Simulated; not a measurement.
Geometry relaxation of Ti₄NO₈ (part 1 of 2)

The run: geometry relaxation of Ti₄NO₈ (slab, 26 atoms in the cell). Method and program: DFT PBEsol, scalar-relativistic, plane waves, PAW, no spin polarisation.

The structure derives from an entry of the Crystallography Open Database. The input holds or restrains some coordinates. It belongs to a series of runs on one base structure; here: end point B relaxed. Figures and captions count atoms from 1; the log counts them from 0 in places.

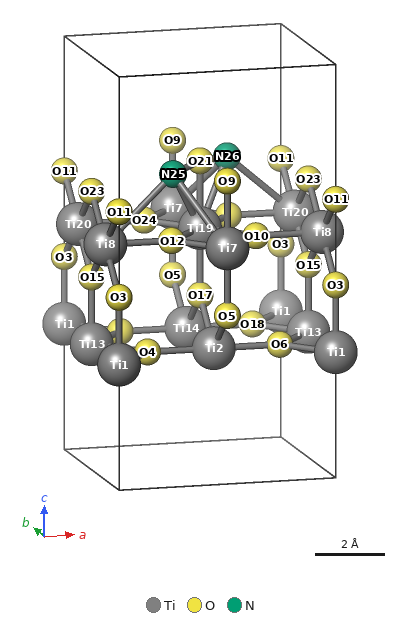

**Figure 1.** The starting structure (ball-and-stick view of the cell of the calculation, with the vacuum cut short, seen slightly off an axis; atoms are numbered from 1 in the order of the input). An atom can appear more than once, as a periodic image.

### The input
```yaml
crystal:
  lattice:
    - [6.520514, 0.0, 0.0]
    - [0.0, 5.9464, 0.0]
    - [0.0, 0.0, 18.25097]
  atoms:
    - { symbol: Ti, position: [0.0, 0.0, 0.05479161] }
    - { symbol: Ti, position: [0.50000004, 0.25, 0.05479161] }
    - { symbol: O, position: [0.0, 0.0, 0.16386598] }
    - { symbol: O, position: [0.19470001, 0.25, 0.05479161] }
    - { symbol: O, position: [0.50000004, 0.0, 0.12435198] }
    - { symbol: O, position: [0.80530006, 0.25, 0.05479161] }
    - { symbol: Ti, position: [0.50000004, 0.0, 0.23342635] }
    - { symbol: Ti, position: [0.0, 0.25, 0.23342635] }
    - { symbol: O, position: [0.50000004, 0.0, 0.34250072] }
    - { symbol: O, position: [0.69470005, 0.25, 0.23342635] }
    - { symbol: O, position: [1.00000007, 0.0, 0.30298671] }
    - { symbol: O, position: [0.30530002, 0.25, 0.23342635] }
    - { symbol: Ti, position: [0.0, 0.5, 0.05479161] }
    - { symbol: Ti, position: [0.50000004, 0.75, 0.05479161] }
    - { symbol: O, position: [0.0, 0.5, 0.16386598] }
    - { symbol: O, position: [0.19470001, 0.75, 0.05479161] }
    - { symbol: O, position: [0.50000004, 0.5, 0.12435198] }
    - { symbol: O, position: [0.80530006, 0.75, 0.05479161] }
    - { symbol: Ti, position: [0.50000004, 0.5, 0.23342635] }
    - { symbol: Ti, position: [0.0, 0.75, 0.23342635] }
    - { symbol: O, position: [0.50000004, 0.5, 0.34250072] }
    - { symbol: O, position: [0.69470005, 0.75, 0.23342635] }
    - { symbol: O, position: [1.00000007, 0.5, 0.30298671] }
    - { symbol: O, position: [0.30530002, 0.75, 0.23342635] }
    - { symbol: "N", position: [0.33333336, 0.33333333, 0.33537781] }
    - { symbol: "N", position: [0.66666671, 0.66666667, 0.33537781] }
basis:
  ecutwfc: 420.0
kpoints:
  mp_grid: { grid: [2, 2, 1] }
hamiltonian:
  xc: pbesol
scf:
  occupations: { method: fermi_dirac, width: 0.02 }
  lower_state_search: "off"
relax:
  f_tol: 0.03
  max_steps: 60
  adjacent_minimum: "off"
  constraints: [{ sites: [0, 1, 3, 4, 5, 12, 13, 15, 16, 17] }]
```

Hardware: 2 threads of Arm Neoverse V1, 24 GiB of memory available, shared host.

Command:
```bash
dft run input.yaml --threads 2 --pin off --max-ram 5120MiB --backend cpu --events-out ev --progress --plain --runs-dir out
```

### Output
```
Engine: dft, aarch64-unknown-linux-gnu
Pseudopotentials: kind: paw
Pseudopotential: Ti, paw, valence charge 12, recommended cutoff 420 eV (normal), Ti.paw
Pseudopotential: O, paw, valence charge 6, recommended cutoff 420 eV (normal), O.paw
Pseudopotential: N, paw, valence charge 5, recommended cutoff 420 eV (normal), N.paw
Functional definition: PBEsol
  exchange = pbesol_x
  correlation = pbesol_c
Crystal: 26 atoms, lattice volume = 707.656 Å³
Basis set: ecut = 420 eV, 13759 PW (Γ), exchange–correlation on 90×80×250 points (8 copies of the dense FFT grid, shifted against one another)
Bands: 127, of which v1, the nominal top of the filled ones, is band 101 counted from 1 (100 counted from 0)
Symmetry: 2 space group operations
Space group: P2 (ITA 3), of the structure as read, at distance tolerance 8.9e-5 Å
k-points: 4
Non-local potential: Ti, projectors of the file, l = 0: 3, l = 1: 2, l = 2: 3, l = 3: 1
Non-local potential: O, projectors of the file, l = 0: 2, l = 1: 2, l = 2: 1
Non-local potential: N, projectors of the file, l = 0: 2, l = 1: 2, l = 2: 1
PAW form: soft (Blöchl's): semilocal exchange-correlation on the pseudo side does not see the compensation charge
PAW frozen core: Ti, regenerated for the run's functional, and the local potential with it (the file was generated under x = pbe(κ = 0.804, μ = 0.2195149727645171), c = pbe(β = 0.06672455060314922))
PAW frozen core: O, regenerated for the run's functional, and the local potential with it (the file was generated under x = pbe(κ = 0.804, μ = 0.2195149727645171), c = pbe(β = 0.06672455060314922))
PAW frozen core: N, regenerated for the run's functional, and the local potential with it (the file was generated under x = pbe(κ = 0.804, μ = 0.2195149727645171), c = pbe(β = 0.06672455060314922))
PAW one-centre angular grid: Ti, 590 points (default); XC on 64 Gauss nodes
PAW one-centre angular grid: O, 110 points (default); XC on 64 Gauss nodes
PAW one-centre angular grid: N, 110 points (default); XC on 64 Gauss nodes
Initial density: superposition of atomic densities (neutral atoms: chi_scale 0, normalization atom), corrected by the library's trained network
Initial wavefunctions: pseudopotential atomic-orbital guess
Functional: x = pbesol(κ = 0.804, μ = 0.12345679012345678), c = pbesol(β = 0.046)
SCF iter   1: F=—  HF=-29531.566311 eV  |F-HF|=—  |Δ(HF+E_count)|=         —  Δρ=3.26e-2  dr2=4.95e1  ethr=1.77e-3  ⟨swp⟩=7.5  Hψ=2168  notcnv=0  defer=17
preconditioner: auto → LDOS  [metal: Δε(μ)=0.020 eV  Ē_g=9.164 eV  σ=0.020 eV  W_gap=0.25  n_scr=116 (ndim 8)  ℏωp=16.4 eV  f_vac=0.564  D(μ)=24.07/eV (n_scr^D=190)  β→1.0]
SCF iter   2: F=—  HF=-29530.271545 eV  |F-HF|=—  |Δ(HF+E_count)|=    1.29e0  Δρ=1.54e-2  dr2=1.76e0  ethr=1.77e-3  ⟨swp⟩=2.0  Hψ=811  notcnv=0  defer=63
SCF iter   3: F=—  HF=-29530.284880 eV  |F-HF|=—  |Δ(HF+E_count)|=   1.33e-2  Δρ=1.04e-2  dr2=9.40e-1  ethr=8.70e-4  ⟨swp⟩=2.0  Hψ=872  notcnv=0  defer=52
SCF iter   4: F=—  HF=-29530.202985 eV  |F-HF|=—  |Δ(HF+E_count)|=   8.19e-2  Δρ=4.33e-3  dr2=2.37e-1  ethr=4.65e-4  ⟨swp⟩=2.0  Hψ=741  notcnv=0  defer=52
SCF iter   5: F=—  HF=-29530.200691 eV  |F-HF|=—  |Δ(HF+E_count)|=   2.29e-3  Δρ=2.12e-3  dr2=6.97e-2  ethr=1.18e-4  ⟨swp⟩=2.0  Hψ=630  notcnv=0  defer=52
SCF iter   6: F=—  HF=-29530.201128 eV  |F-HF|=—  |Δ(HF+E_count)|=   4.37e-4  Δρ=1.39e-3  dr2=3.20e-2  ethr=3.45e-5  ⟨swp⟩=2.0  Hψ=675  notcnv=0  defer=52
SCF iter   7: F=—  HF=-29530.202240 eV  |F-HF|=—  |Δ(HF+E_count)|=   1.11e-3  Δρ=9.54e-4  dr2=1.30e-2  ethr=1.58e-5  ⟨swp⟩=2.0  Hψ=616  notcnv=0  defer=52
SCF iter   8: F=—  HF=-29530.202272 eV  |F-HF|=—  |Δ(HF+E_count)|=   3.17e-5  Δρ=6.90e-4  dr2=4.95e-3  ethr=6.46e-6  ⟨swp⟩=2.0  Hψ=641  notcnv=0  defer=52
SCF iter   9: F=—  HF=-29530.202109 eV  |F-HF|=—  |Δ(HF+E_count)|=   1.63e-4  Δρ=3.33e-4  dr2=9.67e-4  ethr=2.45e-6  ⟨swp⟩=2.0  Hψ=713  notcnv=0  defer=52
SCF iter  10: F=—  HF=-29530.202162 eV  |F-HF|=—  |Δ(HF+E_count)|=   5.28e-5  Δρ=1.64e-4  dr2=1.82e-4  ethr=4.79e-7  ⟨swp⟩=3.0  Hψ=658  notcnv=0  defer=52
SCF iter  11: F=—  HF=-29530.202232 eV  |F-HF|=—  |Δ(HF+E_count)|=   6.95e-5  Δρ=8.04e-5  dr2=2.93e-5  ethr=9.03e-8  ⟨swp⟩=2.0  Hψ=632  notcnv=0  defer=52
SCF iter  12: F=-29530.202285 eV  HF=-29530.202256 eV  |F-HF|=2.85e-5  |Δ(HF+E_count)|=   2.47e-5  Δρ=5.36e-5  dr2=9.49e-6  ethr=1.11e-8  ⟨swp⟩=4.2  Hψ=1545  notcnv=0
SCF 1 converged in 12 iterations: F = -29530.202285 eV  dr2 = 9.49e-6
  greatest PAW one-centre occupation: 0.999 electrons in one spin orbital (limit 2), on the Ti atom at site 6 (counted from 0), in its partial waves of l = 0
relax step   1: F+E_penalty+E_count = -29530.20228490 eV  Δ(F+E_penalty+E_count) = +0.000e0 eV  max|allowed force component| = 3.940e0 eV/Å  Δτ_max = 0.0000 Å  (12 SCF iters, dr2 threshold 2.25e-5 eV, accepted)
Initial density: handed on by an earlier stage of this run
Initial wavefunctions: those handed on with the density
iter 1 solved again at ethr=9.08e-4 eV; its pass at ethr=3.10e-3 eV (dr2=1.83e0 eV) is discarded
SCF iter   1: F=—  HF=-29533.352657 eV  |F-HF|=—  |Δ(HF+E_count)|=         —  Δρ=1.60e-2  dr2=1.85e0  ethr=9.08e-4  ⟨swp⟩=1.0  Hψ=1832  notcnv=0  defer=23
preconditioner: auto → LDOS  [metal: Δε(μ)=0.035 eV  Ē_g=9.223 eV  σ=0.020 eV  W_gap=0.41  n_scr=116 (ndim 8)  ℏωp=16.4 eV  f_vac=0.568  D(μ)=16.62/eV (n_scr^D=100)  β→1.0]
SCF iter   2: F=—  HF=-29533.642728 eV  |F-HF|=—  |Δ(HF+E_count)|=   2.90e-1  Δρ=2.32e-2  dr2=8.44e0  ethr=9.08e-4  ⟨swp⟩=3.2  Hψ=1099  notcnv=0  defer=23  recentre
SCF iter   3: F=—  HF=-29533.035557 eV  |F-HF|=—  |Δ(HF+E_count)|=   6.07e-1  Δρ=5.54e-3  dr2=3.62e-1  ethr=9.08e-4  ⟨swp⟩=3.0  Hψ=928  notcnv=0  defer=49
SCF iter   4: F=—  HF=-29533.004960 eV  |F-HF|=—  |Δ(HF+E_count)|=   3.06e-2  Δρ=2.09e-3  dr2=1.04e-1  ethr=1.79e-4  ⟨swp⟩=2.0  Hψ=664  notcnv=0  defer=52
SCF iter   5: F=—  HF=-29533.001513 eV  |F-HF|=—  |Δ(HF+E_count)|=   3.45e-3  Δρ=1.68e-3  dr2=6.19e-2  ethr=5.16e-5  ⟨swp⟩=2.0  Hψ=595  notcnv=0  defer=52
SCF iter   6: F=—  HF=-29532.996980 eV  |F-HF|=—  |Δ(HF+E_count)|=   4.53e-3  Δρ=9.67e-4  dr2=2.22e-2  ethr=3.06e-5  ⟨swp⟩=2.0  Hψ=609  notcnv=0  defer=52
SCF iter   7: F=—  HF=-29532.995713 eV  |F-HF|=—  |Δ(HF+E_count)|=   1.27e-3  Δρ=3.81e-4  dr2=8.09e-4  ethr=1.10e-5  ⟨swp⟩=1.8  Hψ=475  notcnv=0  defer=52
SCF iter   8: F=—  HF=-29532.996233 eV  |F-HF|=—  |Δ(HF+E_count)|=   5.21e-4  Δρ=2.00e-4  dr2=2.81e-4  ethr=4.00e-7  ⟨swp⟩=3.0  Hψ=752  notcnv=0  defer=52
SCF iter   9: F=—  HF=-29532.996300 eV  |F-HF|=—  |Δ(HF+E_count)|=   6.65e-5  Δρ=1.33e-4  dr2=1.59e-4  ethr=1.39e-7  ⟨swp⟩=2.0  Hψ=669  notcnv=0  defer=52
SCF iter  10: F=-29532.996337 eV  HF=-29532.996316 eV  |F-HF|=2.05e-5  |Δ(HF+E_count)|=   1.66e-5  Δρ=7.42e-5  dr2=3.25e-5  ethr=4.95e-8  ⟨swp⟩=3.0  Hψ=1665  notcnv=0
SCF 2 converged in 10 iterations: F = -29532.996337 eV  dr2 = 3.25e-5
relax step   2: F+E_penalty+E_count = -29532.99633677 eV  Δ(F+E_penalty+E_count) = -2.794e0 eV  max|allowed force component| = 3.057e0 eV/Å  Δτ_max = 0.1795 Å  (10 SCF iters, dr2 threshold 1.00e-4 eV, accepted)
[...]
preconditioner: auto → LDOS  [metal: Δε(μ)=0.028 eV  Ē_g=9.223 eV  σ=0.020 eV  W_gap=0.33  n_scr=116 (ndim 8)  ℏωp=16.3 eV  f_vac=0.568  D(μ)=22.76/eV (n_scr^D=174)  β→1.0]
  greatest PAW one-centre occupation: 0.999 electrons in one spin orbital (limit 2), on the Ti atom at site 19 (counted from 0), in its partial waves of l = 0
relax step   3: F+E_penalty+E_count = -29535.17211576 eV  Δ(F+E_penalty+E_count) = -2.176e0 eV  max|allowed force component| = 1.575e0 eV/Å  Δτ_max = 0.1947 Å  (15 SCF iters, dr2 threshold 1.00e-4 eV, accepted)
preconditioner: auto → LDOS  [insulator: Δε(μ)=0.048 eV  Ē_g=9.326 eV  σ=0.020 eV  W_gap=0.52  n_scr=116 (ndim 8)  ℏωp=16.3 eV  f_vac=0.566  D(μ)=19.94/eV (n_scr^D=136)  ε∞_Penn≈4.0  β→1.0]
relax step   4: F+E_penalty+E_count = -29535.76451753 eV  Δ(F+E_penalty+E_count) = -5.924e-1 eV  max|allowed force component| = 9.917e-1 eV/Å  Δτ_max = 0.1958 Å  (16 SCF iters, dr2 threshold 1.00e-4 eV, accepted)
preconditioner: auto → LDOS  [insulator: Δε(μ)=0.047 eV  Ē_g=9.236 eV  σ=0.020 eV  W_gap=0.53  n_scr=116 (ndim 8)  ℏωp=16.3 eV  f_vac=0.562  D(μ)=15.31/eV (n_scr^D=84)  ε∞_Penn≈4.1  β→1.0]
relax step   5: F+E_penalty+E_count = -29536.10968123 eV  Δ(F+E_penalty+E_count) = -3.452e-1 eV  max|allowed force component| = 1.769e0 eV/Å  Δτ_max = 0.1949 Å  (12 SCF iters, dr2 threshold 1.00e-4 eV, accepted)
preconditioner: auto → LDOS  [metal: Δε(μ)=0.039 eV  Ē_g=9.221 eV  σ=0.020 eV  W_gap=0.45  n_scr=116 (ndim 8)  ℏωp=16.3 eV  f_vac=0.559  D(μ)=17.39/eV (n_scr^D=102)  β→1.0]
relax step   6: F+E_penalty+E_count = -29536.45292484 eV  Δ(F+E_penalty+E_count) = -3.432e-1 eV  max|allowed force component| = 1.570e0 eV/Å  Δτ_max = 0.1951 Å  (9 SCF iters, dr2 threshold 1.00e-4 eV, accepted)
preconditioner: auto → LDOS  [metal: Δε(μ)=0.025 eV  Ē_g=9.191 eV  σ=0.020 eV  W_gap=0.30  n_scr=116 (ndim 8)  ℏωp=16.3 eV  f_vac=0.554  D(μ)=20.40/eV (n_scr^D=140)  β→1.0]
relax step   7: F+E_penalty+E_count = -29536.78483887 eV  Δ(F+E_penalty+E_count) = -3.319e-1 eV  max|allowed force component| = 1.270e0 eV/Å  Δτ_max = 0.1949 Å  (9 SCF iters, dr2 threshold 1.00e-4 eV, accepted)
preconditioner: auto → LDOS  [metal: Δε(μ)=0.013 eV  Ē_g=9.216 eV  σ=0.020 eV  W_gap=0.16  n_scr=116 (ndim 8)  ℏωp=16.3 eV  f_vac=0.550  D(μ)=22.89/eV (n_scr^D=174)  β→1.0]
relax step   8: F+E_penalty+E_count = -29537.05759268 eV  Δ(F+E_penalty+E_count) = -2.728e-1 eV  max|allowed force component| = 5.314e-1 eV/Å  Δτ_max = 0.1948 Å  (10 SCF iters, dr2 threshold 1.00e-4 eV, accepted)
preconditioner: auto → LDOS  [metal: Δε(μ)=0.027 eV  Ē_g=9.187 eV  σ=0.020 eV  W_gap=0.32  n_scr=116 (ndim 8)  ℏωp=16.3 eV  f_vac=0.546  D(μ)=19.31/eV (n_scr^D=116)  β→1.0]
relax step   9: F+E_penalty+E_count = -29537.20905905 eV  Δ(F+E_penalty+E_count) = -1.515e-1 eV  max|allowed force component| = 5.728e-1 eV/Å  Δτ_max = 0.1953 Å  (9 SCF iters, dr2 threshold 4.94e-5 eV, accepted)
preconditioner: auto → LDOS  [metal: Δε(μ)=0.023 eV  Ē_g=9.194 eV  σ=0.020 eV  W_gap=0.27  n_scr=116 (ndim 8)  ℏωp=16.3 eV  f_vac=0.543  D(μ)=21.28/eV (n_scr^D=156)  β→1.0]
relax step  10: F+E_penalty+E_count = -29537.29379914 eV  Δ(F+E_penalty+E_count) = -8.474e-2 eV  max|allowed force component| = 4.414e-1 eV/Å  Δτ_max = 0.2000 Å  (9 SCF iters, dr2 threshold 5.74e-5 eV, accepted)
preconditioner: auto → LDOS  [metal: Δε(μ)=0.032 eV  Ē_g=9.172 eV  σ=0.020 eV  W_gap=0.38  n_scr=116 (ndim 8)  ℏωp=16.3 eV  f_vac=0.538  D(μ)=18.43/eV (n_scr^D=108)  β→1.0]
relax step  11: F+E_penalty+E_count = -29537.36016318 eV  Δ(F+E_penalty+E_count) = -6.636e-2 eV  max|allowed force component| = 1.865e-1 eV/Å  Δτ_max = 0.1924 Å  (9 SCF iters, dr2 threshold 1.00e-4 eV, accepted)
preconditioner: auto → LDOS  [metal: Δε(μ)=0.023 eV  Ē_g=9.164 eV  σ=0.020 eV  W_gap=0.28  n_scr=116 (ndim 8)  ℏωp=16.3 eV  f_vac=0.537  D(μ)=20.95/eV (n_scr^D=148)  β→1.0]
  greatest PAW one-centre occupation: 0.999 electrons in one spin orbital (limit 2), on the Ti atom at site 18 (counted from 0), in its partial waves of l = 0
relax step  12: F+E_penalty+E_count = -29537.39044475 eV  Δ(F+E_penalty+E_count) = -3.028e-2 eV  max|allowed force component| = 2.246e-1 eV/Å  Δτ_max = 0.2000 Å  (13 SCF iters, dr2 threshold 6.21e-6 eV, accepted)
preconditioner: auto → LDOS  [metal: Δε(μ)=0.031 eV  Ē_g=9.148 eV  σ=0.020 eV  W_gap=0.37  n_scr=116 (ndim 8)  ℏωp=16.3 eV  f_vac=0.537  D(μ)=19.33/eV (n_scr^D=120)  β→1.0]
relax step  13: F+E_penalty+E_count = -29537.41859865 eV  Δ(F+E_penalty+E_count) = -2.815e-2 eV  max|allowed force component| = 2.211e-1 eV/Å  Δτ_max = 0.1933 Å  (11 SCF iters, dr2 threshold 9.01e-6 eV, accepted)
preconditioner: auto → LDOS  [metal: Δε(μ)=0.031 eV  Ē_g=9.142 eV  σ=0.020 eV  W_gap=0.37  n_scr=116 (ndim 8)  ℏωp=16.3 eV  f_vac=0.538  D(μ)=19.33/eV (n_scr^D=120)  β→1.0]
relax step  14: F+E_penalty+E_count = -29537.42825881 eV  Δ(F+E_penalty+E_count) = -9.660e-3 eV  max|allowed force component| = 3.752e-1 eV/Å  Δτ_max = 0.1950 Å  (7 SCF iters, dr2 threshold 4.73e-5 eV, accepted)
preconditioner: auto → LDOS  [metal: Δε(μ)=0.020 eV  Ē_g=9.168 eV  σ=0.020 eV  W_gap=0.24  n_scr=116 (ndim 8)  ℏωp=16.3 eV  f_vac=0.542  D(μ)=22.42/eV (n_scr^D=172)  β→1.0]
relax step  15: F+E_penalty+E_count = -29537.42359410 eV  Δ(F+E_penalty+E_count) = +4.665e-3 eV  max|allowed force component| = 5.316e-1 eV/Å  Δτ_max = 0.1771 Å  (9 SCF iters, dr2 threshold 1.00e-4 eV, rejected (line search))
preconditioner: auto → LDOS  [metal: Δε(μ)=0.033 eV  Ē_g=9.149 eV  σ=0.020 eV  W_gap=0.39  n_scr=116 (ndim 8)  ℏωp=16.3 eV  f_vac=0.538  D(μ)=18.70/eV (n_scr^D=112)  β→1.0]
relax step  16: F+E_penalty+E_count = -29537.43287509 eV  Δ(F+E_penalty+E_count) = -4.616e-3 eV  max|allowed force component| = 9.671e-2 eV/Å  Δτ_max = 0.0816 Å  (18 SCF iters, accepted)
preconditioner: auto → LDOS  [metal: Δε(μ)=0.029 eV  Ē_g=9.151 eV  σ=0.020 eV  W_gap=0.34  n_scr=116 (ndim 8)  ℏωp=16.3 eV  f_vac=0.540  D(μ)=20.08/eV (n_scr^D=136)  β→1.0]
relax step  17: F+E_penalty+E_count = -29537.43494449 eV  Δ(F+E_penalty+E_count) = -2.069e-3 eV  max|allowed force component| = 5.142e-2 eV/Å  Δτ_max = 0.0695 Å  (14 SCF iters, accepted)
preconditioner: auto → LDOS  [metal: Δε(μ)=0.029 eV  Ē_g=9.147 eV  σ=0.020 eV  W_gap=0.35  n_scr=116 (ndim 8)  ℏωp=16.3 eV  f_vac=0.541  D(μ)=19.91/eV (n_scr^D=136)  β→1.0]
relax step  18: F+E_penalty+E_count = -29537.43720926 eV  Δ(F+E_penalty+E_count) = -2.265e-3 eV  max|allowed force component| = 3.813e-2 eV/Å  Δτ_max = 0.1390 Å  (12 SCF iters, accepted)
preconditioner: auto → LDOS  [metal: Δε(μ)=0.029 eV  Ē_g=9.151 eV  σ=0.020 eV  W_gap=0.35  n_scr=116 (ndim 8)  ℏωp=16.3 eV  f_vac=0.542  D(μ)=19.82/eV (n_scr^D=136)  β→1.0]
relax step  19: F+E_penalty+E_count = -29537.43825336 eV  Δ(F+E_penalty+E_count) = -1.044e-3 eV  max|allowed force component| = 3.394e-2 eV/Å  Δτ_max = 0.1470 Å  (11 SCF iters, accepted)
preconditioner: auto → LDOS  [metal: Δε(μ)=0.029 eV  Ē_g=9.154 eV  σ=0.020 eV  W_gap=0.35  n_scr=116 (ndim 8)  ℏωp=16.3 eV  f_vac=0.542  D(μ)=19.91/eV (n_scr^D=136)  β→1.0]
relax step  20: F+E_penalty+E_count = -29537.43845028 eV  Δ(F+E_penalty+E_count) = -1.969e-4 eV  max|allowed force component| = 1.908e-2 eV/Å  Δτ_max = 0.0726 Å  (10 SCF iters, accepted)
```

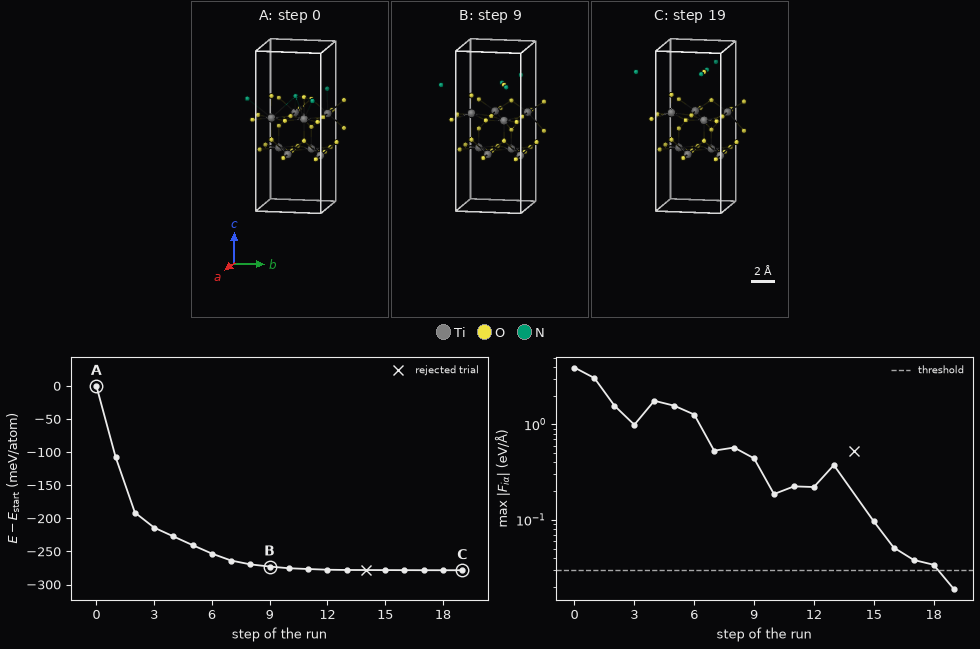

**Figure 2.** Frames of the restrained relaxation (ball-and-stick view of the cell of the calculation, with the vacuum cut short (origin shifted), with bonded neighbours outside it, seen slightly off an axis) above the curves, on which the letters mark them (the first geometry is step 0 here and step 1 in the log).

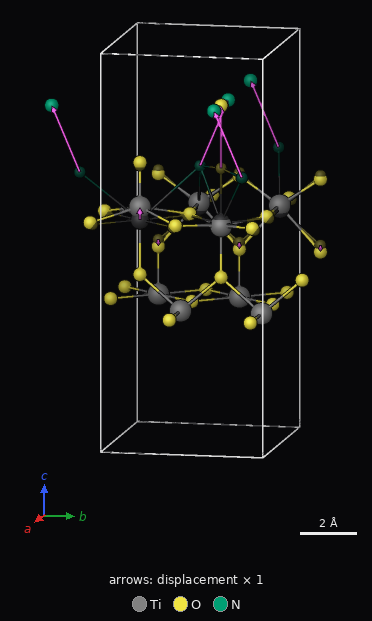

**Figure 3.** Start (faint) and end (solid) with the displacements as pink arrows, at true length (ball-and-stick view of the cell of the calculation, with the vacuum cut short (origin shifted), with bonded neighbours outside it, seen slightly off an axis). The energy falls by 278 meV per atom in 19 geometry steps. Largest force component left free by the constraints: 3.9 eV/Å at the start, 0.019 eV/Å at the end. The line search rejected the trial step at point 14 (counted from 0) and went back. The largest moves, 2.62 Å, are those of N25 and N26. By element the largest moves are N 2.62 Å, O 2.28 Å, Ti 0.47 Å. The lattice vectors keep their values. Among the contacts that change: Ti19–O21 1.991 → 4.390 Å, Ti19–N25 2.372 → 4.548 Å, Ti7–N25 2.928 → 4.980 Å, Ti20–N26 2.904 → 4.866 Å. Near contacts open: Ti19–N25 (2.37 → 4.55 Å), Ti19–N26 (2.37 → 4.55 Å), Ti19–O21 (1.99 → 4.39 Å). Among the angles that change: O10–Ti7–O24 180.0° → 156.9°, Ti8–O15–Ti20 99.0° → 83.5°, O3–Ti8–O15 99.0° → 83.9°. (Atoms are counted from 1 in the order of the input.)

Timing: the PBEsol relaxation behind this (26 atoms in its input) took 4.9 min of wall time on 2 threads of Arm Neoverse V1. The machine was shared with other jobs. The program was a development build.
